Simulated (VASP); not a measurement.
# Lattice of GeRh across functionals and dispersion corrections

How much does the cell of GeRh depend on the functional? The levels: LDA, PBEsol, r2SCAN, r2SCAN + rVV10, SCAN and rev-vdW-DF2. The start is a computed cell from the Materials Project.

Main program and level: VASP 6.6.1; LDA; plane waves and PAW (Ge_d, Rh_pv), in the first sound run; inputs show where later runs differ.

**1. The structure**

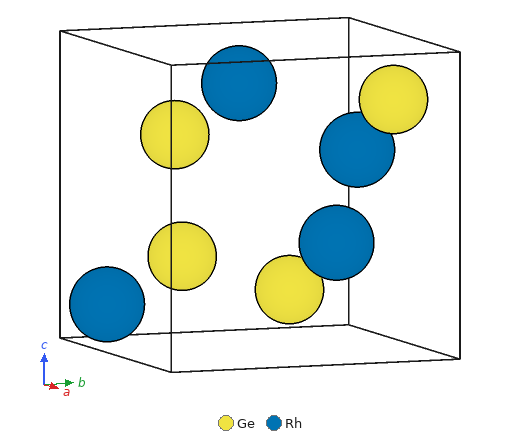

The cell as given, slightly off an axis (germanium yellow, rhodium blue).

**2. Relaxation with LDA**

The start need not lie at this functional's minimum. ISIF = 3 frees volume, shape and positions, and EDIFFG sets the threshold on forces and stress at which the search stops. LDA, the lowest rung, knows the local density alone.

INCAR

```
SYSTEM = GeRh
PREC = Accurate
ENCUT = 520
EDIFF = 1E-06
NELM = 100
ISMEAR = -1
SIGMA = 0.05
LREAL = .FALSE.
ALGO = Normal
GGA = CA
NBANDS = 71
LASPH = .TRUE.
LORBIT = 11
LWAVE = .FALSE.
LCHARG = .FALSE.
KPAR = 8
IBRION = 2
NSW = 60
ISIF = 3
EDIFFG = -0.01
```

POSCAR

```
GeRh
1.0
    4.9083890300      0.0000000000      0.0000000000
    0.0000000000      4.9083890300      0.0000000000
    0.0000000000      0.0000000000      4.9083890300
Ge Rh
4 4
Direct
    0.1662818700      0.3337181300      0.6662818700
    0.3337181300      0.6662818700      0.1662818700
    0.6662818700      0.1662818700      0.3337181300
    0.8337181300      0.8337181300      0.8337181300
    0.8822094400      0.6177905600      0.3822094400
    0.6177905600      0.3822094400      0.8822094400
    0.3822094400      0.8822094400      0.6177905600
    0.1177905600      0.1177905600      0.1177905600
```

KPOINTS

```
Automatic mesh
0
Gamma
6 6 6
0 0 0
```

Potentials, in the order of the species: Ge_d and Rh_pv (PBE family, release 64).

On the command line:

```bash
$ mpirun -np 8 vasp_std
```

What it wrote:

```text
[banner, memory and clock lines left out]
running    8 mpi-ranks, on    1 nodes
 distrk:  each k-point on    1 cores,    8 groups
 distr:  one band on    1 cores,    1 groups

 POSCAR found type information on POSCAR GeRh
 POSCAR found :  2 types and       8 ions
|                                                                             |
|           W    W    AA    RRRRR   N    N  II  N    N   GGGG   !!!           |
|           W    W   A  A   R    R  NN   N  II  NN   N  G    G  !!!           |
|           W    W  A    A  R    R  N N  N  II  N N  N  G       !!!           |
|           W WW W  AAAAAA  RRRRR   N  N N  II  N  N N  G  GGG   !            |
|           WW  WW  A    A  R   R   N   NN  II  N   NN  G    G                |
|           W    W  A    A  R    R  N    N  II  N    N   GGGG   !!!           |
|                                                                             |
|     For optimal performance we recommend to set                             |
|       NCORE = 2 up to number-of-cores-per-socket                            |
|     NCORE specifies how many cores store one orbital (NPAR=cpu/NCORE).      |
|     This setting can greatly improve the performance of VASP for DFT.       |
|     The default, NCORE=1 might be grossly inefficient on modern             |
|     multi-core architectures or massively parallel machines. Do your        |
|     Unfortunately you need to use the default for GW and RPA                |
|     calculations (for HF NCORE is supported but not extensively tested      |
|     yet).                                                                   |
|                                                                             |

|                                                                             |
|               ----> ADVICE to this user running VASP <----                  |
|                                                                             |
|     You enforced a specific xc type in the INCAR file but a different       |
|     [... a line on the potential file left out ...]
|     I HOPE YOU KNOW WHAT YOU ARE DOING!                                     |
|                                                                             |

 LDA part: xc-table for (Slater(with rela. corr.)+CA(PZ))
 , standard interpolation
 POSCAR, INCAR and KPOINTS ok, starting setup
 FFT: planning ... GRIDC
 FFT: planning ... GRID_SOFT
 FFT: planning ... GRID
 WAVECAR not read
 entering main loop
       N       E                     dE             d eps       ncg     rms          rms(c)
DAV:   1     0.177790879233E+04    0.17779E+04   -0.55116E+04  4829   0.431E+03
DAV:   2     0.244426197374E+03   -0.15335E+04   -0.14765E+04  3408   0.119E+03
DAV:   3    -0.399354001875E+02   -0.28436E+03   -0.27233E+03  3493   0.286E+02
DAV:   4    -0.614608888404E+02   -0.21525E+02   -0.21027E+02  3968   0.846E+01
DAV:   5    -0.621104984769E+02   -0.64961E+00   -0.64870E+00  3693   0.166E+01    0.224E+01
DAV:   6    -0.605132375078E+02    0.15973E+01   -0.85337E+00  3921   0.157E+01    0.673E+00
DAV:   7    -0.601156477044E+02    0.39759E+00   -0.14252E+00  4124   0.914E+00    0.567E+00
DAV:   8    -0.600118062160E+02    0.10384E+00   -0.42042E-01  3940   0.342E+00    0.682E-01
DAV:   9    -0.600109831009E+02    0.82312E-03   -0.34904E-02  4371   0.157E+00    0.391E-01
DAV:  10    -0.600099902881E+02    0.99281E-03   -0.44562E-03  4497   0.596E-01    0.866E-02
DAV:  11    -0.600099502077E+02    0.40080E-04   -0.46799E-04  3793   0.148E-01    0.351E-02
DAV:  12    -0.600099530452E+02   -0.28375E-05   -0.38429E-05  4267   0.491E-02    0.861E-03
DAV:  13    -0.600099527126E+02    0.33254E-06   -0.24895E-06  2541   0.135E-02
   1 F= -.60009953E+02 E0= -.60004489E+02  d E =-.600100E+02
 curvature:   0.00 expect dE= 0.000E+00 dE for cont linesearch  0.000E+00
 trial: gam= 0.00000 g(F)=  0.558E-03 g(S)=  0.410E+00 ort = 0.000E+00 (trialstep = 0.100E+01)
 search vector abs. value=  0.410E+00
 bond charge predicted
       N       E                     dE             d eps       ncg     rms          rms(c)
DAV:   1    -0.757583111804E+02   -0.15748E+02   -0.22741E+02  4156   0.116E+02    0.375E+01
DAV:   2    -0.624159411620E+02    0.13342E+02   -0.57492E+01  3513   0.492E+01    0.117E+01
DAV:   3    -0.604578496120E+02    0.19581E+01   -0.43461E+00  4263   0.192E+01    0.535E+00
DAV:   4    -0.598863017881E+02    0.57155E+00   -0.13179E+00  4440   0.807E+00    0.238E+00
DAV:   5    -0.598474364988E+02    0.38865E-01   -0.13229E-01  3902   0.334E+00    0.115E+00
DAV:   6    -0.598414435910E+02    0.59929E-02   -0.19058E-02  3881   0.962E-01    0.235E-01
DAV:   7    -0.598408991586E+02    0.54443E-03   -0.18176E-03  4103   0.295E-01    0.452E-02
DAV:   8    -0.598408551678E+02    0.43991E-04   -0.14823E-04  4341   0.123E-01    0.160E-02
DAV:   9    -0.598408515311E+02    0.36367E-05   -0.23989E-05  4263   0.433E-02    0.621E-03
DAV:  10    -0.598408511385E+02    0.39258E-06   -0.48829E-06  3545   0.232E-02
   2 F= -.59840851E+02 E0= -.59836266E+02  d E =0.169102E+00
[... from here on, the cycles between the ionic steps are left out ...]
   3 F= -.60087783E+02 E0= -.60082703E+02  d E =-.778301E-01
   4 F= -.60087788E+02 E0= -.60082720E+02  d E =-.778357E-01
   5 F= -.60096441E+02 E0= -.60091372E+02  d E =-.865286E-02
   6 F= -.60116615E+02 E0= -.60111502E+02  d E =-.288263E-01
   7 F= -.60134899E+02 E0= -.60129531E+02  d E =-.471110E-01
   8 F= -.60108107E+02 E0= -.60102284E+02  d E =0.267929E-01
   9 F= -.60136318E+02 E0= -.60130871E+02  d E =-.141873E-02
  10 F= -.60136318E+02 E0= -.60130876E+02  d E =-.141849E-02
  11 F= -.60136320E+02 E0= -.60130874E+02  d E =-.142009E-02
  12 F= -.60136319E+02 E0= -.60130876E+02  d E =-.141982E-02
  13 F= -.60136955E+02 E0= -.60131428E+02  d E =-.635908E-03
  14 F= -.60136960E+02 E0= -.60131438E+02  d E =-.640567E-03
  15 F= -.60137076E+02 E0= -.60131540E+02  d E =-.115830E-03
  16 F= -.60137122E+02 E0= -.60131593E+02  d E =-.162523E-03
  17 F= -.60137303E+02 E0= -.60131763E+02  d E =-.180303E-03
  18 F= -.60137719E+02 E0= -.60132148E+02  d E =-.596431E-03
  19 F= -.60138048E+02 E0= -.60132414E+02  d E =-.925487E-03
  20 F= -.60138092E+02 E0= -.60132437E+02  d E =-.442831E-04
  21 F= -.60138090E+02 E0= -.60132432E+02  d E =-.419212E-04
  22 F= -.60138092E+02 E0= -.60132436E+02  d E =-.439800E-04
  23 F= -.60138091E+02 E0= -.60132435E+02  d E =-.434481E-04
  24 F= -.60138139E+02 E0= -.60132471E+02  d E =-.478143E-04
 trial-energy change:   -0.000048  1 .order   -0.000047   -0.000059   -0.000036
 step:   1.5381(harm=  1.5381)  dis= 0.00080  next Energy=   -60.138167 (dE=-0.756E-04)
 bond charge predicted
       N       E                     dE             d eps       ncg     rms          rms(c)
DAV:   1    -0.601378493206E+02    0.29044E-03   -0.28023E-02  4195   0.137E+00    0.403E-02
DAV:   2    -0.601380727383E+02   -0.22342E-03   -0.24173E-03  3798   0.293E-01    0.179E-02
DAV:   3    -0.601380716337E+02    0.11046E-05   -0.32769E-05  4513   0.385E-02    0.113E-02
DAV:   4    -0.601380700185E+02    0.16152E-05   -0.29686E-06  2562   0.137E-02    0.509E-03
DAV:   5    -0.601380697233E+02    0.29519E-06   -0.88088E-07  1832   0.611E-03
  25 F= -.60138070E+02 E0= -.60132383E+02  d E =0.215898E-04
 curvature:  -0.93 expect dE=-0.102E-04 dE for cont linesearch -0.127E-06
 trial: gam= 0.21089 g(F)=  0.220E-06 g(S)=  0.108E-04 ort =-0.403E-05 (trialstep = 0.784E+00)
 search vector abs. value=  0.146E-04
 reached required accuracy - stopping structural energy minimisation
```

Run time: 3.4 min. Hardware: 8 MPI ranks of Intel Xeon 6975P-C (Granite Rapids), shared host; peak memory 2.6 GiB.

Lines that name or quote the potential files are left out of all logs, and their timing lines are given in words.

Parts of OUTCAR (step 2):

```text
ion  position               nearest neighbor table
   1  0.166  0.334  0.666-   5 2.42   6 2.47   7 2.47   8 2.47   7 2.90   6 2.90   8 2.90
   2  0.334  0.666  0.166-   6 2.42   5 2.47   7 2.47   8 2.47   5 2.90   8 2.90   7 2.90
   3  0.666  0.166  0.334-   7 2.42   6 2.47   5 2.47   8 2.47   5 2.90   8 2.90   6 2.90
   4  0.834  0.834  0.834-   8 2.42   6 2.47   7 2.47   5 2.47   7 2.90   6 2.90   5 2.90
   5  0.882  0.618  0.382-   1 2.42   2 2.47   3 2.47   4 2.47   3 2.90   2 2.90   4 2.90   8 3.01
                             6 3.01   6 3.01   8 3.01   7 3.01   7 3.01
   6  0.618  0.382  0.882-   2 2.42   1 2.47   3 2.47   4 2.47   1 2.90   4 2.90   3 2.90   8 3.01
                             5 3.01   5 3.01   7 3.01   7 3.01   8 3.01
   7  0.382  0.882  0.618-   3 2.42   2 2.47   1 2.47   4 2.47   1 2.90   4 2.90   2 2.90   8 3.01
                             8 3.01   5 3.01   6 3.01   6 3.01   5 3.01
   8  0.118  0.118  0.118-   4 2.42   2 2.47   3 2.47   1 2.47   3 2.90   2 2.90   1 2.90   5 3.01
                             6 3.01   7 3.01   7 3.01   5 3.01   6 3.01

  LATTYP: Found a simple cubic cell.
 ALAT       =     4.9083890300

 Subroutine GETGRP returns: Found 12 space group operations
 (whereof  3 operations were pure point group operations)

The static configuration has the point symmetry C_3 .
 The point group associated with its full space group is T   .

 Found     24 irreducible k-points:

   k-points           NKPTS =     24   k-points in BZ     NKDIM =     24   number of bands    NBANDS=     71

   dimension x,y,z NGX =    40 NGY =   40 NGZ =   40
   dimension x,y,z NGXF=    80 NGYF=   80 NGZF=   80

   ENCUT  =  520.0 eV  38.22 Ry    6.18 a.u.   9.13  9.13  9.13*2*pi/ulx,y,z

   NELECT =     116.0000    total number of electrons

 k-points in reciprocal lattice and weights: Automatic mesh
   0.00000000  0.00000000  0.00000000       0.005
   0.16666667  0.00000000  0.00000000       0.028
   0.33333333  0.00000000  0.00000000       0.028
   0.50000000  0.00000000  0.00000000       0.014
   0.16666667  0.16666667  0.00000000       0.056
   0.33333333  0.16666667  0.00000000       0.056
  -0.16666667  0.33333333  0.00000000       0.056
   0.50000000  0.16666667  0.00000000       0.028
  -0.16666667  0.50000000  0.00000000       0.028
[...]
0.50000000  0.50000000  0.33333333       0.028
   0.50000000  0.50000000  0.50000000       0.005

 average (electrostatic) potential at core
       1 -68.1564       2 -68.1564       3 -68.1564       4 -68.1564       5 -71.3100
       6 -71.3100       7 -71.3100       8 -71.3100

 E-fermi :  10.8244

 k-point     1 :       0.0000    0.0000    0.0000
  band No.  band energies     occupation
    ...
     55       9.6214      2.00000
     56       9.6214      2.00000
     57      10.6155      1.96980
     58      10.6155      1.96980
     59      10.6155      1.96980
     60      12.7290      0.00000
     61      12.7290      0.00000
     62      12.7290      0.00000
     63      14.2954      0.00000
     64      14.2954      0.00000
    ...

 k-point     2 :       0.1667    0.0000    0.0000
  band No.  band energies     occupation
    ...
     54       9.4353      2.00000
     55       9.5440      2.00000
     56       9.9720      2.00000
     57      10.3734      1.99976
     58      10.5187      1.99559
     59      11.2610      0.00032
     60      12.3412      0.00000
     61      12.6244      0.00000
     62      12.8830      0.00000
     63      13.6221      0.00000
    ...

 k-point     3 :       0.3333    0.0000    0.0000
  band No.  band energies     occupation
    ...
     54       9.2605      2.00000
     55       9.6610      2.00000
     56       9.8282      2.00000
     57      10.2193      1.99999
     58      10.2832      1.99996
     59      11.8972      0.00000
     60      12.1699      0.00000
     61      12.3355      0.00000
     62      12.8224      0.00000
     63      13.3935      0.00000
    ...

  Total       -0.0243832     -0.0243832     -0.0243832     -0.0000000     -0.0000000      0.0000000
  in kB       -0.3501522     -0.3501522     -0.3501522     -0.0000000     -0.0000000      0.0000000
  external PRESSURE =      -0.3501522 kB  Pullay stress =       0.0000000 kB

  energy-cutoff  :      520.00
  volume of cell :      111.57
      direct lattice vectors                 reciprocal lattice vectors
     4.814093399 -0.000000000 -0.000000000     0.207723431 -0.000000000 -0.000000000
     0.000000000  4.814093399 -0.000000000     0.000000000  0.207723431  0.000000000
     0.000000000 -0.000000000  4.814093399     0.000000000  0.000000000  0.207723431

 POSITION                                       TOTAL-FORCE (eV/Angst)
 -----------------------------------------------------------------------------------
      0.77816      1.62889      3.18521        -0.000558      0.000558     -0.000558
      1.62889      3.18521      0.77816         0.000558     -0.000558     -0.000558
      3.18521      0.77816      1.62889        -0.000558     -0.000558      0.000558
      4.03593      4.03593      4.03593         0.000558      0.000558      0.000558
      4.17857      3.04257      1.77153        -0.000261      0.000261     -0.000261
      3.04257      1.77153      4.17857         0.000261     -0.000261     -0.000261
      1.77153      4.17857      3.04257        -0.000261     -0.000261      0.000261
      0.63552      0.63552      0.63552         0.000261      0.000261      0.000261
 -----------------------------------------------------------------------------------
    total drift:                               -0.000001      0.000000      0.000000

  FREE ENERGIE OF THE ION-ELECTRON SYSTEM (eV)
  ---------------------------------------------------
  free  energy   TOTEN  =       -60.1380697233 eV

  energy  without entropy=      -60.1266958359  energy(sigma->0) =      -60.13238278

 reached required accuracy - stopping structural energy minimisation

 total charge
# of ion       s       p       d       tot
------------------------------------------
    1        1.111   1.193  10.128  12.432
    2        1.111   1.193  10.128  12.432
    3        1.111   1.193  10.128  12.432
    4        1.111   1.193  10.128  12.432
    5        0.319   6.297   7.364  13.980
    6        0.319   6.297   7.364  13.980
    7        0.319   6.297   7.364  13.980
    8        0.319   6.297   7.364  13.980
--------------------------------------------------
tot          5.720  29.963  69.968 105.650

[... 3 further parts left out ...]
```

CONTCAR:

```
GeRh
   1.00000000000000
     4.8140933994720809   -0.0000000000000000   -0.0000000000000000
     0.0000000000000000    4.8140933994720809   -0.0000000000000000
     0.0000000000000000   -0.0000000000000000    4.8140933994720809
  Ge              Rh
     4     4
Direct
     0.1616422445465855    0.3383577554534145    0.6616422445465853
     0.3383577554534145    0.6616422445465853    0.1616422445465855
     0.6616422445465853    0.1616422445465855    0.3383577554534145
     0.8383577554534147    0.8383577554534147    0.8383577554534147
     0.8679874059502023    0.6320125940497977    0.3679874059502022
     0.6320125940497977    0.3679874059502022    0.8679874059502023
     0.3679874059502022    0.8679874059502023    0.6320125940497977
     0.1320125940497978    0.1320125940497978    0.1320125940497978
```

The PAW data sets were made with PBE, though LDA sets exist; this is a small mismatch. The run keeps the 12 symmetry operations of its start, so it cannot find a distortion of lower symmetry.

Relaxation path (22 of 25):

```csv
step,energy less that of the first step (eV),largest force (eV/Å),pressure (GPa),volume (Å³)
1,0.0000,0.0410,-6.45,118.25
2,0.1691,0.7207,13.49,108.36
3,-0.0778,0.2101,-0.28,114.56
4,-0.0778,0.2187,0.01,114.44
6,-0.1067,0.1380,0.19,113.35
7,-0.1249,0.0722,0.74,111.74
8,-0.0982,0.1096,-4.24,114.05
9,-0.1264,0.0355,-0.25,112.16
10,-0.1264,0.0383,-0.08,112.13
11,-0.1264,0.0360,-0.24,112.15
12,-0.1264,0.0375,-0.12,112.14
14,-0.1270,0.0298,-0.09,112.01
15,-0.1271,0.0320,0.39,111.68
16,-0.1272,0.0318,0.25,111.82
17,-0.1273,0.0261,0.26,111.81
18,-0.1278,0.0175,0.11,111.77
19,-0.1281,0.0217,-0.13,111.69
20,-0.1281,0.0208,0.01,111.57
22,-0.1281,0.0205,0.00,111.56
23,-0.1281,0.0210,0.02,111.55
24,-0.1282,0.0120,0.02,111.56
25,-0.1281,0.0010,-0.04,111.57
```

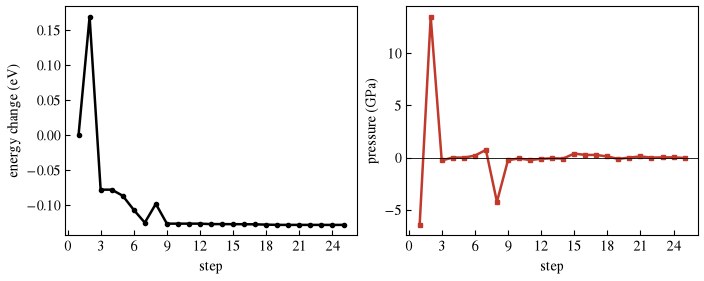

Energy and pressure along the relaxation.

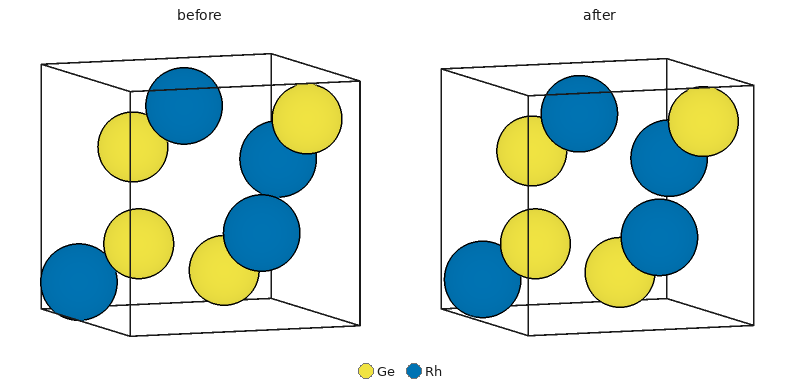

Before and after, at one scale.

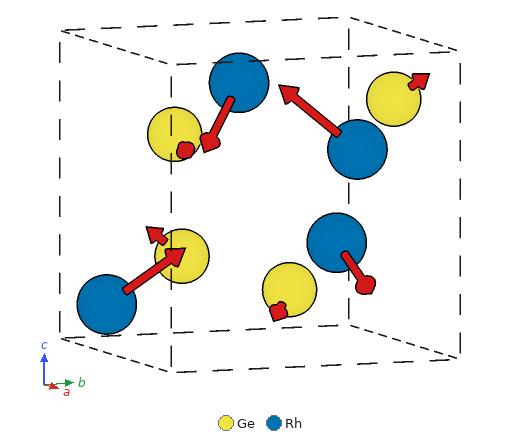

Displacements in the relaxation, exaggerated, measured against the changing cell; the longest in the cell stands for 0.12 Å.

```csv
"conventional cell, symmetrised",before,after,change
a (Å),4.908,4.814,-1.9 %
b (Å),4.908,4.814,-1.9 %
c (Å),4.908,4.814,-1.9 %
volume (Å³/atom),14.78,13.95,-5.7 %
```

The atoms that moved most (Å, as changes of fractional coordinates times the final cell):

```csv
atom,dx,dy,dz,length
Rh8,0.068,0.068,0.068,0.119
Rh7,-0.068,-0.068,0.068,0.119
Rh5,-0.068,0.068,-0.068,0.119
Rh6,0.068,-0.068,-0.068,0.119
Ge2,0.022,-0.022,-0.022,0.039
Ge3,-0.022,-0.022,0.022,0.039
Ge1,-0.022,0.022,-0.022,0.039
Ge4,0.022,0.022,0.022,0.039
```

The relaxed structure:

```cif
data_structure
_symmetry_space_group_name_H-M 'P 1'
_symmetry_Int_Tables_number 1
_cell_length_a 4.8141
_cell_length_b 4.8141
_cell_length_c 4.8141
_cell_angle_alpha 90.000
_cell_angle_beta 90.000
_cell_angle_gamma 90.000
_cell_volume 111.57
loop_
_atom_site_label
_atom_site_type_symbol
_atom_site_fract_x
_atom_site_fract_y
_atom_site_fract_z
_atom_site_occupancy
Ge1 Ge 0.16164 0.33836 0.66164 1
Ge2 Ge 0.33836 0.66164 0.16164 1
Ge3 Ge 0.66164 0.16164 0.33836 1
Ge4 Ge 0.83836 0.83836 0.83836 1
Rh5 Rh 0.86799 0.63201 0.36799 1
Rh6 Rh 0.63201 0.36799 0.86799 1
Rh7 Rh 0.36799 0.86799 0.63201 1
Rh8 Rh 0.13201 0.13201 0.13201 1
```

Numbers from this step:

```
electrons                       : 116
bands                           : 71
irreducible k-points            : 24
symmetry operations             : 12
free energy (TOTEN)             : -60.1381 eV
energy at zero smearing         : -60.1324 eV
Fermi energy                    : 10.82 eV
pressure                        : -0.03502 GPa
metallic                        : yes
SCF cycles over all ionic steps : 164
```

It ends with a largest force of 0.001 eV/Å and a pressure of -0.04 GPa. The conventional cell has a = 4.814 Å.

(Continued in part 2 of 3.)

[Lines on the potential files, build, host, timing and source positions are cut from VASP's logs without a mark.]

[Logs are printed without paths, hosts, clocks, repeated set-up lines and the standing remarks that a program may print on its own settings, such as how far it seeks lower states.]

[Hosts, paths, dates, database ids (printed as entryN), source tags and the programs' standing remarks are cut or masked in the printed files.]

[A measured line is paired with the nearest computed mode of its activity, which favours agreement.]

[In band tables of VASP the shares of atoms and orbitals are scaled to a sum of 1 inside the atoms' spheres.]
